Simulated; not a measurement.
**Single-point calculation of CH$_{4}$LiNSi**

The run: single-point calculation of CH$_{4}$LiNSi. Method and program: RHF-CCSD(T), frozen core/def2-TZVPP.

The geometry comes from this level: PBE0-D4/def2-TZVP.

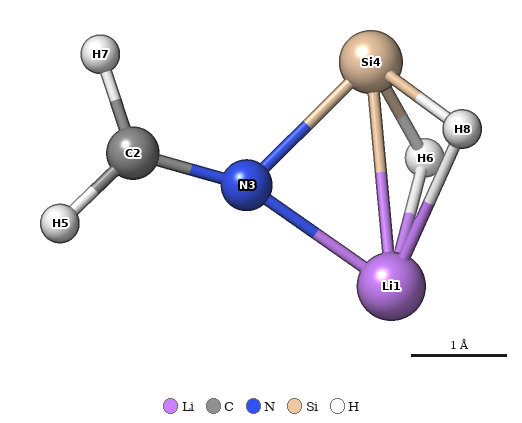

Figure 1. The structure (ball-and-stick view, seen at a tilt; atoms are numbered from 1 in the order of the input). Sticks mark near contacts. Bond lengths as drawn: C–H 1.10 Å, C–N 1.26 Å, H–Li 1.96 Å, H–Si 1.57 Å, Li–N 1.86 Å, Li–Si 2.39 Å and N–Si 1.89 Å.

The input:
```yaml
crystal:
  periodic: [false, false, false]
  atoms:
    - {symbol: Li, position_ang: [-0.954025, -1.146090, 1.428345]}
    - {symbol: C, position_ang: [-1.444780, 0.841662, -0.866669]}
    - {symbol: N, position_ang: [-1.013839, 0.003291, -0.035934]}
    - {symbol: Si, position_ang: [0.736083, -0.696677, -0.199741]}
    - {symbol: H, position_ang: [-2.456783, 1.255633, -0.784311]}
    - {symbol: H, position_ang: [0.139909, -2.116623, 0.127095]}
    - {symbol: H, position_ang: [-0.842252, 1.204278, -1.712247]}
    - {symbol: H, position_ang: [0.896230, -0.513937, 1.355791]}
basis:
  gaussian: {orbitals: def2-TZVPP}
correlation: {method: ccsd_t}
```

Launched with:
```bash
dft run in.yaml --threads 2 --pin off --events-out ev --progress --plain --max-ram 4352MiB
```

Log:
```
Functional definition: HF
  name "HF"
  cite "Fock, Z. Phys. 61, 126 (1930) doi:10.1007/BF01340294"
  parent pbe
  exchange = exact_x
  correlation = 0
1078 factors; integrals over basis functions are off by at most 1.2e-3 eV
mean field evaluation 1: about -10637.8657 eV, gradient 3.6e1 eV
mean field evaluation 2: about -10638.1109 eV, gradient 3.6e1 eV
mean field evaluation 4: about -10641.1860 eV, gradient 3.7e0 eV
mean field evaluation 8: about -10641.2522 eV, gradient 2.9e-1 eV
mean field evaluation 16: about -10641.2531 eV, gradient 1.4e-6 eV
mean field -10641.25309015 eV, -391.0588381627 hartree, gradient 1.4e-6 eV, S^2 0.000000; 0 other end points of the search recorded, 0 dependent functions left out
7 core orbitals not correlated: weight in the atoms' cores, before any rotation towards them, 1.000 or more for the frozen orbitals, at most 0.000 for the correlated occupied ones
reference -10641.25309015 eV, -391.0588381627 hartree; 10, 10 occupied and 162, 162 virtual orbitals, 1078 factors
second order -14.51633073 eV of doubles, -0.00000000 eV of singles
cycle   1  -14.98675834 eV  change   -4.7e-1 eV  update   9.6e-2
cycle   2  -15.46183120 eV  change   -4.8e-1 eV  update   3.2e-2
cycle   3  -15.55043595 eV  change   -8.9e-2 eV  update   1.6e-2
cycle   4  -15.54071601 eV  change    9.7e-3 eV  update   4.3e-3
cycle   5  -15.54171519 eV  change   -1.0e-3 eV  update   1.9e-3
cycle   6  -15.54191857 eV  change   -2.0e-4 eV  update   5.2e-4
cycle   7  -15.54176802 eV  change    1.5e-4 eV  update   2.1e-4
cycle   8  -15.54176541 eV  change    2.6e-6 eV  update   7.8e-5
cycle   9  -15.54176834 eV  change   -2.9e-6 eV  update   2.7e-5
cycle  10  -15.54175210 eV  change    1.6e-5 eV  update   1.1e-5
```

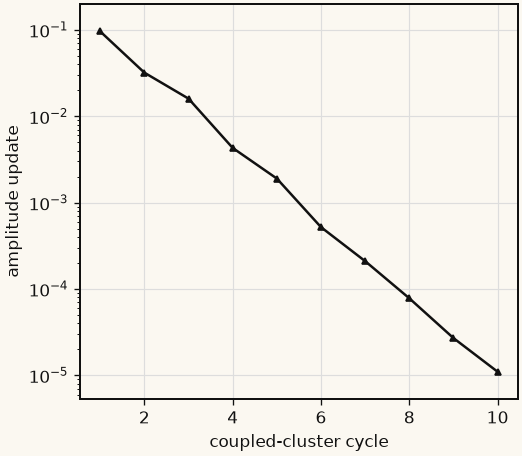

Figure 2. Convergence of the coupled-cluster equations: amplitude update against the coupled-cluster cycle. The residual falls at every step.

```
perturbative correction -0.66261323 eV, -0.0243505870 hartree
Total energy: -10657.45745548 eV, -391.6543376047 hartree
```

Results in brief:

```json
{"quantity": "outcome", "value": "converged"}
{"quantity": "total energy", "value": "−10657.4575 eV"}
{"quantity": "mean-field energy", "value": "−10641.2531 eV"}
{"quantity": "CCSD correlation", "value": "−15.5418 eV"}
{"quantity": "(T) correction", "value": "−0.6626 eV"}
{"quantity": "T1 diagnostic", "value": "0.014"}
{"quantity": "SCF solution under orbital rotations", "value": "stable"}
{"quantity": "hardware", "value": "2 threads of Arm Neoverse V1, 23 GiB of memory available, shared host"}
{"quantity": "wall time", "value": "32 s (CPU time 63 s)"}
{"quantity": "peak memory", "value": "1.7 GiB"}
```
